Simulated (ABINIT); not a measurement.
# MgTe (F-43m): a self-consistent loop beyond G0W0, cycle by cycle, part 3 of 3

How far does self-consistency move the gap of MgTe (F-43m)?

ABINIT 10.8.3; LDA and many-body steps on it, plane waves. Known limits of the many-body steps: not at the basis limit; no spin-orbit coupling.

So far. Step 11 (QSGW, cycle 3): Against the cycle before, the gap moves by +0.083 eV.

**14. QSGW, cycle 4**

This step: QSGW on LDA, plane waves, norm-conserving pseudopotentials.

Contents of run.abi:

```
acell 3*1.0 Angstrom
rprim 
  0.000000000000 3.231998823900 3.231998823900
  3.231998823900 0.000000000000 3.231998823900
  3.231998823900 3.231998823900 0.000000000000
ntypat 2
znucl 12 52
natom 2
typat 1 2
xred 
  0.000000000000 0.000000000000 0.000000000000
  0.750000000000 0.750000000000 0.750000000000
pp_dirpath "pseudos"
pseudos "Mg.upf, Te.upf"
ecut 39
ngkpt 4 4 4
nshiftk 1
shiftk 0 0 0
kptopt 1
chksymbreak 0
istwfk *1
occopt 1
irdwfk 1
optdriver 4
nband 44
gwcalctyp 28
ecutsigx 39
symsigma 0
nkptgw 8
kptgw 
  0.0000000000 0.0000000000 0.0000000000
  0.2500000000 0.0000000000 0.0000000000
  0.5000000000 0.0000000000 0.0000000000
  0.2500000000 0.2500000000 0.0000000000
  0.5000000000 0.2500000000 0.0000000000
  -0.2500000000 0.2500000000 0.0000000000
  0.5000000000 0.5000000000 0.0000000000
  -0.2500000000 0.5000000000 0.2500000000
bdgw 
  15 24
  15 24
  15 24
  15 24
  15 24
  15 24
  15 24
  15 24
ecuteps 3.2
irdscr 1
ppmodel 1
irdqps 1
rhoqpmix 0.3
indata_prefix "in"
outdata_prefix "out"
tmpdata_prefix "tmp"
```

Launch:

```bash
OMP_NUM_THREADS=1 mpirun -n 4 abinit run.abi > log
```

Numbers of over 12 decimals in the logs are rounded to 6 here.

The program printed:

```text
.Version 10.8.3 of ABINIT. v10.8.2 released Aug 2026.

 Symmetries : space group F-4 3 m (#216); Bravais cF (face-center cubic)
[... echo of the input left out ...]
== DATASET  1 ==================================================================
-   mpi_nproc: 4, omp_nthreads: 1 (-1 if OMP is not activated)

--- !DatasetInfo
iteration_state: {dtset: 1, }
dimensions: {natom: 2, nkpt: 8, mband: 44, nsppol: 1, nspinor: 1, nspden: 1, mpw: 5346, }
cutoff_energies: {ecut:  39.0, pawecutdg:  -1.0, }
[...]
.  kptgw no:  3; Maximum DeltaE = (   0.014  -0.000) for band index: 10
[...]
.  kptgw no:  7; Maximum DeltaE = (   0.017   0.004) for band index:  3
.  kptgw no:  8; Maximum DeltaE = (  -0.021   0.000) for band index:  6

== END DATASET(S) ==============================================================
================================================================================

 -outvars: echo values of variables after computation  --------
           etotal      0.0000000000E+00
            nband          44
             nkpt           8
          spgroup         216
 [... the other variables as echoed above ...]

 Calculation completed.
```

Wall time 79 s (4 MPI ranks of Arm Neoverse V1, shared host); peak memory 1.5 GiB.

Numbers from this step:

```yaml
quasiparticle_gap_on_the_mesh: 3.795 eV
gap_of_the_density_functional_on_the_mesh: 2.179 eV
k_of_the_valence_top: 0, 0, 0
k_of_the_conduction_bottom: 0, 0, 0
least_direct_quasiparticle_gap_on_the_computed_points: 3.795 eV
```

Against the cycle before, the gap moves by +0.040 eV.

**15. Screening, 4×4×4 mesh, 44 bands, screening to 87.1 eV**

This step: RPA screening on LDA, plane waves, norm-conserving pseudopotentials.

Contents of run.abi:

```
acell 3*1.0 Angstrom
rprim 
  0.000000000000 3.231998823900 3.231998823900
  3.231998823900 0.000000000000 3.231998823900
  3.231998823900 3.231998823900 0.000000000000
ntypat 2
znucl 12 52
natom 2
typat 1 2
xred 
  0.000000000000 0.000000000000 0.000000000000
  0.750000000000 0.750000000000 0.750000000000
pp_dirpath "pseudos"
pseudos "Mg.upf, Te.upf"
ecut 39
ngkpt 4 4 4
nshiftk 1
shiftk 0 0 0
kptopt 1
chksymbreak 0
istwfk *1
occopt 1
irdwfk 1
optdriver 3
nband 44
ecuteps 3.2
inclvkb 2
awtr 1
symchi 1
gwcalctyp 28
mbpt_sciss 1.555 eV
nqptdm 1
qptdm 
  0 0 0
indata_prefix "in"
outdata_prefix "out"
tmpdata_prefix "tmp"
```

The program printed:

```text
.Version 10.8.3 of ABINIT. v10.8.2 released Aug 2026.

 Symmetries : space group F-4 3 m (#216); Bravais cF (face-center cubic)
[... echo of the input left out ...]
== DATASET  1 ==================================================================
-   mpi_nproc: 4, omp_nthreads: 1 (-1 if OMP is not activated)

--- !DatasetInfo
iteration_state: {dtset: 1, }
dimensions: {natom: 2, nkpt: 8, mband: 44, nsppol: 1, nspinor: 1, nspden: 1, mpw: 5346, }
cutoff_energies: {ecut:  39.0, pawecutdg:  -1.0, }
[...]
[... chi0 elements left out ...]
 For q-point:  0.000010 0.000020 0.000030
  dielectric constant =   5.1486
  dielectric constant without local fields =   5.9222

  Average fulfillment of the sum rule on Im[epsilon] for q-point    1 :     24.58  [%]
[... wings left out ...]
== END DATASET(S) ==============================================================
================================================================================

 -outvars: echo values of variables after computation  --------
           etotal      0.0000000000E+00
            nband          44
             nkpt           8
          spgroup         216
 [... the other variables as echoed above ...]

 Calculation completed.
```

Elapsed: 4.1 s, on 4 MPI ranks; peak memory 0.64 GiB.

Numbers from this step:

```
ε∞ with local fields, on this mesh, along the program's q direction : 5.149
the same without local fields                                       : 5.922
plasma frequency                                                    : 26.35 eV
plane waves in the screening matrix                                 : 137
```

This screening uses the functional's bands under a rigid shift, the mean opening of the cycle before.

**16. Screening, 4×4×4 mesh, 44 bands, screening to 87.1 eV**

This step: RPA screening on LDA from quasiparticle energies and orbitals, plane waves, norm-conserving pseudopotentials.

run.abi, as its differences from that of step 15:

```diff
@@ -29,7 +29,13 @@
 symchi 1
+irdqps 1
 gwcalctyp 28
-mbpt_sciss 1.555 eV
-nqptdm 1
+nqptdm 7
 qptdm 
-  0 0 0
+  0.2500000000 0.0000000000 0.0000000000
+  0.5000000000 0.0000000000 0.0000000000
+  0.2500000000 0.2500000000 0.0000000000
+  0.5000000000 0.2500000000 0.0000000000
+  -0.2500000000 0.2500000000 0.0000000000
+  0.5000000000 0.5000000000 0.0000000000
+  -0.2500000000 0.5000000000 0.2500000000
 indata_prefix "in"
```

Contents of mrgscr.stdin:

```
2
merged
q0_SCR
out_SCR
1
```

Launch:

```bash
OMP_NUM_THREADS=1 mpirun -n 4 abinit run.abi > log; mrgscr < mrgscr.stdin
```

The program printed:

```text
.Version 10.8.3 of ABINIT. v10.8.2 released Aug 2026.

 Symmetries : space group F-4 3 m (#216); Bravais cF (face-center cubic)
[... echo of the input left out ...]
== DATASET  1 ==================================================================
-   mpi_nproc: 4, omp_nthreads: 1 (-1 if OMP is not activated)

--- !DatasetInfo
iteration_state: {dtset: 1, }
dimensions: {natom: 2, nkpt: 8, mband: 44, nsppol: 1, nspinor: 1, nspden: 1, mpw: 5346, }
cutoff_energies: {ecut:  39.0, pawecutdg:  -1.0, }
[...]
q-point number  1        q = ( 0.250000, 0.000000, 0.000000) [r.l.u.]
--------------------------------------------------------------------------------
[... chi0 elements left out ...]
  Average fulfillment of the sum rule on Im[epsilon] for q-point    2 :     35.77  [%]

--------------------------------------------------------------------------------
  q-point number  2        q = ( 0.500000, 0.000000, 0.000000) [r.l.u.]
--------------------------------------------------------------------------------
[... chi0 elements left out ...]
  Average fulfillment of the sum rule on Im[epsilon] for q-point    3 :     30.63  [%]

 [... 5 further q-points ...]
```

Wall time 11 s (4 MPI ranks); peak memory 0.75 GiB; 42 s of CPU time.

This step gave:

```yaml
plasma_frequency: 26.35 eV
plane_waves_in_the_screening_matrix: 137
```

This screening reads the quasiparticle levels of the cycle before.

**17. QSGW, cycle 5**

This step: QSGW on LDA, plane waves, norm-conserving pseudopotentials.

run.abi, as its differences from that of step 16:

```diff
@@ -23,12 +23,10 @@
 irdwfk 1
-optdriver 3
+optdriver 4
 nband 44
-ecuteps 3.2
-inclvkb 2
-awtr 1
-symchi 1
-irdqps 1
 gwcalctyp 28
-nqptdm 7
-qptdm 
+ecutsigx 39
+symsigma 0
+nkptgw 8
+kptgw 
+  0.0000000000 0.0000000000 0.0000000000
   0.2500000000 0.0000000000 0.0000000000
@@ -40,2 +38,16 @@
   -0.2500000000 0.5000000000 0.2500000000
+bdgw 
+  15 24
+  15 24
+  15 24
+  15 24
+  15 24
+  15 24
+  15 24
+  15 24
+ecuteps 3.2
+irdscr 1
+ppmodel 1
+irdqps 1
+rhoqpmix 0.3
 indata_prefix "in"
```

Launch:

```bash
OMP_NUM_THREADS=1 mpirun -n 4 abinit run.abi > log
```

The program printed:

```text
.Version 10.8.3 of ABINIT. v10.8.2 released Aug 2026.

 Symmetries : space group F-4 3 m (#216); Bravais cF (face-center cubic)
[... echo of the input left out ...]
== DATASET  1 ==================================================================
-   mpi_nproc: 4, omp_nthreads: 1 (-1 if OMP is not activated)

--- !DatasetInfo
iteration_state: {dtset: 1, }
dimensions: {natom: 2, nkpt: 8, mband: 44, nsppol: 1, nspinor: 1, nspden: 1, mpw: 5346, }
cutoff_energies: {ecut:  39.0, pawecutdg:  -1.0, }
[...]
.  kptgw no:  3; Maximum DeltaE = (   0.007  -0.000) for band index:  9
[...]
.  kptgw no:  7; Maximum DeltaE = (   0.007  -0.000) for band index:  8
.  kptgw no:  8; Maximum DeltaE = (   0.009   0.000) for band index:  8

== END DATASET(S) ==============================================================
================================================================================

 -outvars: echo values of variables after computation  --------
           etotal      0.0000000000E+00
            nband          44
             nkpt           8
          spgroup         216
 [... the other variables as echoed above ...]

 Calculation completed.
```

Run time: 81 s. Hardware: 4 MPI ranks; peak memory 1.5 GiB.

This step gave:

```yaml
quasiparticle_gap_on_the_mesh: 3.813 eV
gap_of_the_density_functional_on_the_mesh: 2.179 eV
k_of_the_valence_top: 0, 0, 0
k_of_the_conduction_bottom: 0, 0, 0
least_direct_quasiparticle_gap_on_the_computed_points: 3.813 eV
```

Against the cycle before, the gap moves by +0.018 eV.

**18. Screening, 4×4×4 mesh, 44 bands, screening to 87.1 eV**

This step: RPA screening on LDA, plane waves, norm-conserving pseudopotentials.

Contents of run.abi:

```
acell 3*1.0 Angstrom
rprim 
  0.000000000000 3.231998823900 3.231998823900
  3.231998823900 0.000000000000 3.231998823900
  3.231998823900 3.231998823900 0.000000000000
ntypat 2
znucl 12 52
natom 2
typat 1 2
xred 
  0.000000000000 0.000000000000 0.000000000000
  0.750000000000 0.750000000000 0.750000000000
pp_dirpath "pseudos"
pseudos "Mg.upf, Te.upf"
ecut 39
ngkpt 4 4 4
nshiftk 1
shiftk 0 0 0
kptopt 1
chksymbreak 0
istwfk *1
occopt 1
irdwfk 1
optdriver 3
nband 44
ecuteps 3.2
inclvkb 2
awtr 1
symchi 1
gwcalctyp 28
mbpt_sciss 1.572 eV
nqptdm 1
qptdm 
  0 0 0
indata_prefix "in"
outdata_prefix "out"
tmpdata_prefix "tmp"
```

The program printed:

```text
.Version 10.8.3 of ABINIT. v10.8.2 released Aug 2026.

 Symmetries : space group F-4 3 m (#216); Bravais cF (face-center cubic)
[... echo of the input left out ...]
== DATASET  1 ==================================================================
-   mpi_nproc: 4, omp_nthreads: 1 (-1 if OMP is not activated)

--- !DatasetInfo
iteration_state: {dtset: 1, }
dimensions: {natom: 2, nkpt: 8, mband: 44, nsppol: 1, nspinor: 1, nspden: 1, mpw: 5346, }
cutoff_energies: {ecut:  39.0, pawecutdg:  -1.0, }
[...]
[... chi0 elements left out ...]
 For q-point:  0.000010 0.000020 0.000030
  dielectric constant =   5.1375
  dielectric constant without local fields =   5.9082

  Average fulfillment of the sum rule on Im[epsilon] for q-point    1 :     24.60  [%]
[... wings left out ...]
== END DATASET(S) ==============================================================
================================================================================

 -outvars: echo values of variables after computation  --------
           etotal      0.0000000000E+00
            nband          44
             nkpt           8
          spgroup         216
 [... the other variables as echoed above ...]

 Calculation completed.
```

Run time: 4.3 s. Hardware: 4 MPI ranks; peak memory 0.64 GiB; 17 s of CPU time.

This step gave:

| Item | Value |
| --- | --- |
| ε∞ with local fields, on this mesh, along the program's q direction | 5.138 |
| the same without local fields | 5.908 |
| plasma frequency | 26.35 eV |
| plane waves in the screening matrix | 137 |

This screening uses the functional's bands under a rigid shift, the mean opening of the cycle before.

**19. Screening, 4×4×4 mesh, 44 bands, screening to 87.1 eV**

This step: RPA screening on LDA from quasiparticle energies and orbitals, plane waves, norm-conserving pseudopotentials.

run.abi, as its differences from that of step 18:

```diff
@@ -29,7 +29,13 @@
 symchi 1
+irdqps 1
 gwcalctyp 28
-mbpt_sciss 1.572 eV
-nqptdm 1
+nqptdm 7
 qptdm 
-  0 0 0
+  0.2500000000 0.0000000000 0.0000000000
+  0.5000000000 0.0000000000 0.0000000000
+  0.2500000000 0.2500000000 0.0000000000
+  0.5000000000 0.2500000000 0.0000000000
+  -0.2500000000 0.2500000000 0.0000000000
+  0.5000000000 0.5000000000 0.0000000000
+  -0.2500000000 0.5000000000 0.2500000000
 indata_prefix "in"
```

mrgscr.stdin is that of step 16.

Launch:

```bash
OMP_NUM_THREADS=1 mpirun -n 4 abinit run.abi > log; mrgscr < mrgscr.stdin
```

The program printed:

```text
.Version 10.8.3 of ABINIT. v10.8.2 released Aug 2026.

 Symmetries : space group F-4 3 m (#216); Bravais cF (face-center cubic)
[... echo of the input left out ...]
== DATASET  1 ==================================================================
-   mpi_nproc: 4, omp_nthreads: 1 (-1 if OMP is not activated)

--- !DatasetInfo
iteration_state: {dtset: 1, }
dimensions: {natom: 2, nkpt: 8, mband: 44, nsppol: 1, nspinor: 1, nspden: 1, mpw: 5346, }
cutoff_energies: {ecut:  39.0, pawecutdg:  -1.0, }
[...]
q-point number  1        q = ( 0.250000, 0.000000, 0.000000) [r.l.u.]
--------------------------------------------------------------------------------
[... chi0 elements left out ...]
  Average fulfillment of the sum rule on Im[epsilon] for q-point    2 :     35.79  [%]

--------------------------------------------------------------------------------
  q-point number  2        q = ( 0.500000, 0.000000, 0.000000) [r.l.u.]
--------------------------------------------------------------------------------
[... chi0 elements left out ...]
  Average fulfillment of the sum rule on Im[epsilon] for q-point    3 :     30.64  [%]

 [... 5 further q-points ...]
```

It took 12 s on 4 MPI ranks; peak memory 0.75 GiB.

This step gave:

```
plasma frequency                    : 26.35 eV
plane waves in the screening matrix : 137
```

This screening reads the quasiparticle levels of the cycle before.

**20. QSGW, cycle 6**

This step: QSGW on LDA, plane waves, norm-conserving pseudopotentials.

run.abi, as its differences from that of step 19:

```diff
@@ -23,12 +23,10 @@
 irdwfk 1
-optdriver 3
+optdriver 4
 nband 44
-ecuteps 3.2
-inclvkb 2
-awtr 1
-symchi 1
-irdqps 1
 gwcalctyp 28
-nqptdm 7
-qptdm 
+ecutsigx 39
+symsigma 0
+nkptgw 8
+kptgw 
+  0.0000000000 0.0000000000 0.0000000000
   0.2500000000 0.0000000000 0.0000000000
@@ -40,2 +38,16 @@
   -0.2500000000 0.5000000000 0.2500000000
+bdgw 
+  15 24
+  15 24
+  15 24
+  15 24
+  15 24
+  15 24
+  15 24
+  15 24
+ecuteps 3.2
+irdscr 1
+ppmodel 1
+irdqps 1
+rhoqpmix 0.3
 indata_prefix "in"
```

Launch:

```bash
OMP_NUM_THREADS=1 mpirun -n 4 abinit run.abi > log
```

The program printed:

```text
.Version 10.8.3 of ABINIT. v10.8.2 released Aug 2026.

 Symmetries : space group F-4 3 m (#216); Bravais cF (face-center cubic)
[... echo of the input left out ...]
== DATASET  1 ==================================================================
-   mpi_nproc: 4, omp_nthreads: 1 (-1 if OMP is not activated)

--- !DatasetInfo
iteration_state: {dtset: 1, }
dimensions: {natom: 2, nkpt: 8, mband: 44, nsppol: 1, nspinor: 1, nspden: 1, mpw: 5346, }
cutoff_energies: {ecut:  39.0, pawecutdg:  -1.0, }
[...]
.  kptgw no:  3; Maximum DeltaE = (   0.002  -0.000) for band index:  9
[...]
.  kptgw no:  7; Maximum DeltaE = (   0.002  -0.000) for band index:  8
.  kptgw no:  8; Maximum DeltaE = (   0.003   0.000) for band index:  8

== END DATASET(S) ==============================================================
================================================================================

 -outvars: echo values of variables after computation  --------
           etotal      0.0000000000E+00
            nband          44
             nkpt           8
          spgroup         216
 [... the other variables as echoed above ...]

 Calculation completed.
```

Elapsed: 84 s, on 4 MPI ranks; peak memory 1.5 GiB; 5.6 min of CPU time.

This step gave:

```
quasiparticle gap on the mesh                         : 3.816 eV
gap of the density functional on the mesh             : 2.179 eV
k of the valence top                                  : 0, 0, 0
k of the conduction bottom                            : 0, 0, 0
least direct quasiparticle gap on the computed points : 3.816 eV
```

Against the cycle before, the gap moves by +0.003 eV.

**21. The runs together**

Times are wall times on 4 MPI ranks of Arm Neoverse V1, shared host, good to a factor of about two. A run's time includes the screening step that it read.

```
          run   mesh  bands  screening cutoff (eV)  DFT gap (eV)  gap on the mesh (eV)  direct (eV)  ε∞ used     time
         G0W0  4×4×4     44                   87.1         2.179                 3.327        3.327     6.56     16 s
QSGW, cycle 1  4×4×4     44                   87.1         2.179                 3.577        3.577     6.56     92 s
QSGW, cycle 2  4×4×4     44                   87.1         2.179                 3.672        3.672     5.31     95 s
QSGW, cycle 3  4×4×4     44                   87.1         2.179                 3.755        3.755     5.22     99 s
QSGW, cycle 4  4×4×4     44                   87.1         2.179                 3.795        3.795     5.17     93 s
QSGW, cycle 5  4×4×4     44                   87.1         2.179                 3.813        3.813     5.15     95 s
QSGW, cycle 6  4×4×4     44                   87.1         2.179                 3.816        3.816     5.14  1.7 min
```

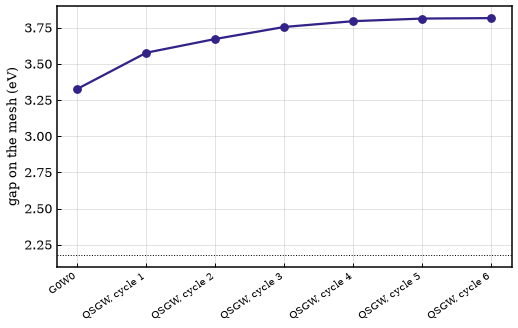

The gap through the cycles; the dotted line is the starting gap.

**22. Summary of results**

```
G0W0          : 3.327 eV
QSGW, cycle 1 : 3.577 eV
QSGW, cycle 2 : 3.672 eV
QSGW, cycle 3 : 3.755 eV
QSGW, cycle 4 : 3.795 eV
QSGW, cycle 5 : 3.813 eV
QSGW, cycle 6 : 3.816 eV
known limits  : not at the basis limit; no spin-orbit coupling
```

In words: Only the bands that the input lists are updated; the others, empty or deep, keep the functional's energies or take a rigid shift. QSGW ends at 3.82 eV, +0.49 eV from G0W0, after 6 cycles that took 9.4 min beside the first screening; the last moved the gap by 0.003 eV. Bands and cutoff are finite, so the gap is not at the basis limit. The miss can reach some tenths of an eV and take either sign; the mesh is an error of its own. In the updated screening the q = 0 part is built from Kohn-Sham bands under a rigid shift, the other q from the quasiparticle levels. The many-body steps are scalar-relativistic: spin-orbit coupling is not in them.

[Paths, hosts, dates, memory and timing lines, banners, echoed tables and standing remarks are left out of the program output.]

[Logs are printed without paths, hosts, clocks, repeated set-up lines and the standing remarks that a program may print on its own settings, such as how far it seeks lower states.]

[Runs of the session that timed out or met a known fault of the program may be left out.]

[Hosts, paths, dates, database ids (printed as entryN), source tags and the programs' standing remarks are cut or masked in the printed files.]

[G0W0 gaps are taken among the corrected bands and points alone; a level outside them can change the order at an edge.]

[Where the unnamed code stands beside ABINIT at settings called matched, ABINIT's density can come from a denser mesh and the files from another edition; pairs whose starting gaps differed by over 0.03 eV were left out, so agreement reads better than it is.]
